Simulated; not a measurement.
# In_Mg in MgO: formation energy and charge states

In on a Mg site (In_Mg) in MgO (Fm3̄m), in a supercell of 54 atoms. The total energies were computed with r²SCAN. Formation energies are given with chemical potentials of the pure elements. For Mg that is the Mg-rich limit. Other conditions shift all charge states alike, by an amount that depends on the compounds of In too. The solid line is the lowest formation energy, dotted lines continue each charge state, and the slope is the charge.

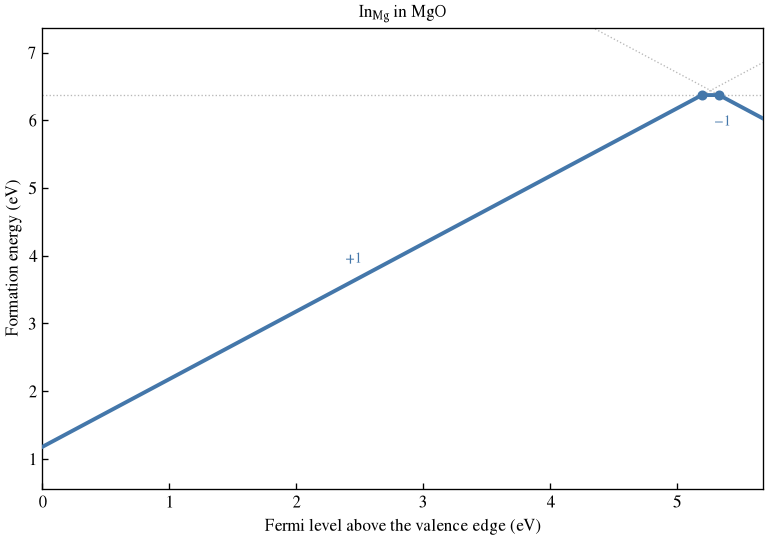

## Read from the plot

1. Which charge state is the lowest with the Fermi level 3.4 eV above the valence edge, and what does the defect cost there?
2. Where is the level ε(+1/0)?
3. Does it act as a donor or an acceptor when the Fermi level is in the middle of the gap?

## Answers

1. +1, at 4.57 eV.
2. 5.20 eV above the valence edge, which is 0.48 eV below the conduction edge.
3. As a donor: it is positively charged.

Charge states from +1 to −1 were run. Charged states carry corrections for the periodic images and the potential's zero, of up to 0.59 eV. The gap is 5.68 eV in r²SCAN, as a rule still less than the measured one. In is taken from the pure element. If one of its compounds is more stable under these conditions, the defect costs more, by the same amount in every charge state.

Wall times in the study that this comes from, which may hold more runs than are used here, all on 4 threads of Arm Neoverse V2, shared host:

| run | level | formula | atoms | charge | k-mesh | cutoff | runs | wall time |
| --- | --- | --- | --- | --- | --- | --- | --- | --- |
| relaxation of atoms | r2SCAN | Mg26InO27 | 54 | -1 | 1×1×1 | 500 eV | 1 | 59 s |
| relaxation of atoms | r2SCAN, spin-polarised | Mg26InO27 | 54 | 0 | 1×1×1 | 500 eV | 1 | 1.9 min |
| relaxation of atoms | r2SCAN | Mg26InO27 | 54 | +1 | 1×1×1 | 500 eV | 1 | 50 s |
| SCF and bands | r2SCAN | MgO | 2 | 0 | 3×3×3 | 500 eV | 1 | 0.76 s |
| SCF, from a saved state | r2SCAN | Mg26InO27 | 54 | -1 | 2×2×2 | 500 eV | 1 | 56 s |
| SCF, from a saved state | r2SCAN, spin-polarised | Mg26InO27 | 54 | 0 | 2×2×2 | 500 eV | 2 | 2.1 to 2.2 min each |
| SCF and fields at the nuclei, from a saved state | r2SCAN, spin-polarised | Mg26InO27 | 54 | 0 | 2×2×2 | 500 eV | 1 | 2.1 min |
| SCF, from a saved state | r2SCAN | Mg26InO27 | 54 | +1 | 2×2×2 | 500 eV | 1 | 52 s |
| SCF and bands | r2SCAN | MgO | 2 | 0 | 6×6×6 | 500 eV | 1 | 0.87 s |
| place-levels (post-processing) | r2SCAN | Mg26InO27 | 54 | 0 | – | – | 1 | 0.27 s |

Each time is that of one step. Some steps read the files of earlier runs, which need not all be listed here.
